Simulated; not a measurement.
# Vibrational modes of MgO

MgO (space group P6₃/mmc, No. 194). Drawn are two of the zone-centre modes. The arrows give direction and relative size of each atom's displacement. Modes computed with PBEsol by linear response.

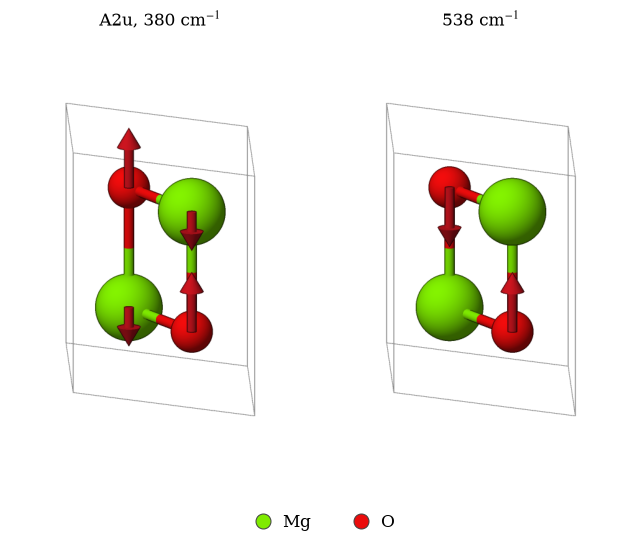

- The A2u mode at 380 cm⁻¹: O has 60 % of the kinetic energy. It absorbs infrared light.
- The mode at 538 cm⁻¹: O has 99 % of the kinetic energy. It absorbs no infrared light.
- The electric field that a polar vibration sets up near the zone centre splits off a longitudinal mode at a higher frequency, which isn't drawn here.

This is not the usual form of MgO, which has the space group Fm3̄m.

Run time: 24 s on 4 threads of Arm Neoverse V2, shared host (DFPT phonons, PBEsol, MgO, 4 atoms, k-mesh 6×6×6, cutoff 420 eV).
